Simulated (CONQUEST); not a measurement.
## Band-structure run of Hf

System: Hf (2 atoms in the cell).
Method: Kohn-Sham DFT of a periodic cell, SOGGA, PseudoDojo NC PBEsol, spin-polarised (CONQUEST 1.3).

The structure derives from an entry of the Crystallography Open Database. It belongs to a series of runs on one base structure; here: atoms of the box moved at random by about 0.05 A.

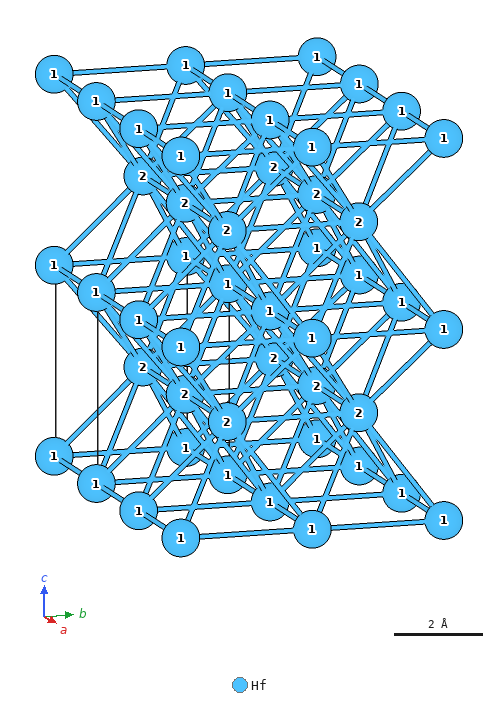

The input geometry (ball-and-stick view of the cell of the calculation, repeated 3 × 2 × 2, seen slightly off an axis; atoms are numbered from 1 in the order of the input). Near neighbours in the crystal (not all of them lie inside the picture): Hf has 12 Hf at 3.05 to 3.22 Å.

### Input
```
IO.Title Hf
IO.Coordinates coords.dat
IO.FractionalAtomicCoords T
IO.Iprint 2
IO.Iprint_init 1
General.NumberOfSpecies 1
General.PseudopotentialType hamann
General.FunctionalType -150130
General.DifferentFunctional T
AtomMove.TypeOfRun static
AtomMove.FullStress T
Grid.GridCutoff 100
DM.SolutionMethod diagon
Diag.MPMesh F
Diag.kT 0.00183747
minE.SCTolerance 1e-6
SC.MaxIters 100
Spin.SpinPolarised T
Spin.FixSpin T
SC.LinearMixingFactor 0.3
SC.MaxPulay 8
Spin.Magn 0
minE.SelfConsistent F
General.LoadRho T
Diag.KspaceLines T
Diag.NumKptLines 9
Diag.NumKpts 6
IO.writeDOS T
%block ChemicalSpeciesLabel
1 178.490 Hf
%endblock
%block Diag.KpointLines
0.000000 0.000000 0.000000
0.000000 0.500000 0.000000
0.000000 0.500000 0.000000
0.500000 0.500000 0.000000
0.500000 0.500000 0.000000
0.000000 0.000000 0.000000
0.000000 0.000000 0.000000
0.000000 0.000000 0.500000
0.000000 0.000000 0.500000
0.000000 0.500000 0.500000
0.000000 0.500000 0.500000
0.500000 0.500000 0.500000
0.500000 0.500000 0.500000
0.000000 0.000000 0.500000
0.000000 0.500000 0.000000
0.000000 0.500000 0.500000
0.500000 0.500000 0.000000
0.500000 0.500000 0.500000
%endblock
```

Machine: 1 thread of AMD EPYC (Zen 5), 24 GiB of memory available, shared host.

Run as:
```bash
Conquest (self-consistent run, then this one in the same folder)
```

### Log
```
Simulation cell dimensions:     5.9329 a0 x     5.9329 a0 x     8.3904 a0

      Atomic coordinates (a0)
         Atom         X         Y         Z  Species
            1    5.8834    5.8849    8.3175        1
            2    2.9800    2.9799    4.2615        1
    Using
        This calculation includes non-local pseudopotentials,
         with a maximum core radius of      8.18838327

    Job title: Hf
    Job to be run: static calculation

    Ground state search:
      Support functions represented with PAO basis
      1:1 PAO to SF mapping
      Spin-polarised electrons; population difference fixed at   0.000000
      Solving for the K matrix using diagonalisation
      Using Fermi-Dirac smearing

    Integration grid size:     32 x   32 x   40

    Integration grid spacing:  0.185 a0 x 0.185 a0 x 0.210 a0

    Number of species:  1
    --------------------------------------------------------
    |   #  mass (au)  Charge (e)  SF Rad (a0)  NSF  Label  |
    --------------------------------------------------------
    |   1    178.490      12.000        8.600   19  Hf     |
    --------------------------------------------------------

    LibXC version:  6. 2. 2
    Using the GGA functional Second-order generalized gradient approximation
    Using the GGA functional Perdew, Burke & Ernzerhof

           radial cut-off to be used is taken to be max PAO cut-off radius for this species:    8.188383

           greatest ang. mom. for making density from PAOs:  2
    Minimum blocs/proc is      640. Maximum blocs/proc is      640
    set_atom_dens: In set_atomic_density, electrons (spin=1):      12.000000000000
    set_atom_dens: In set_atomic_density, electrons (spin=2):      12.000000000000
 matrix_size & matrix_size_padH =           38          38

    Screened ion int: energy:     -74.802068276838 Ha

          Harris-Foulkes Energy            :      -112.637630861737605 Ha
          GroundState Energy (E-(1/2)TS)   :      -112.637956173311252 Ha
          Free Energy (E-TS)               :      -112.638281484884899 Ha
          DFT Total Energy                 :      -112.631739171347959 Ha
          Total number of electrons        :        24.000061195402743
          Number of electrons spin up      :        12.000030597701372
          Number of electrons spin down    :        12.000030597701372
          Spin polarisation (NeUP - NeDN)  :         0.000000000000000
      | Number of electrons (u/d)=        12.000031       12.000031
      |* band energy as 2Tr[K.H] =       -28.563499393286378 Ha
      |  screened ion-ion energy =       -74.802068276838284 Ha
      |  Ha correction           =         0.718748179381632 Ha
      |  XC correction           =        -9.990811370994575 Ha
      | GS Energy as E-(1/2)TS   =      -112.637956173311252 Ha
      | Free Energy as E-TS      =      -112.638281484884899 Ha
      |* Harris-Foulkes energy   =      -112.637630861737605 Ha
      |* DFT total energy        =      -112.631739171347959 Ha
      |  estimated accuracy      =        -0.005891690389646 Ha
    get_E_and_F: Change in energy during last step of electronic optimisation:  0.00000E+00

    BIBLIOGRAPHY: Please consider citing the following references in the conquest.bib file

    CONQUEST:         Bowler2002pt, Miyazaki2004, Nakata2020
    Basis:            Bowler2019
    DM:               Bowler:2006xr
    Pseudopotentials: Hamann2013, Bowler2019
    XC references from LibXC:
      J. P. Perdew, K. Burke, and M. Ernzerhof.,  Phys. Rev. Lett. 77, 3865 (1996)

    Warnings written to file Conquest_warnings; please check
```

### File coords.dat
```
    5.9328974176     0.0000000000     0.0000000000
    0.0000000000     5.9328974176     0.0000000000
    0.0000000000     0.0000000000     8.3903839933
2
 -0.0083400000  -0.0080950000  -0.0086880000 1 T T T
  0.5022760000   0.5022650000   0.5079060000 1 T T T
```

### Key numbers

| quantity | value |
| --- | --- |
| outcome | converged |
| space group (tolerance 0.01 Å) | C2/m (12) |
| electrons treated | 24 |
| Fermi energy of the self-consistent step | −6.314 eV |
| gap on the band path | 0.00 eV |
| net moment of the cell | 0.00 μB |
| wall time | 5.1 s |
| peak memory | 0.46 GiB |

Further notes kept with the run: read_and_write: Functional in input file differs to pseudopotential but proceeding: -150130 -116133. Points of doubt noted for this run: potential of other functional. Spin–orbit coupling is left out, which matters for Hf.
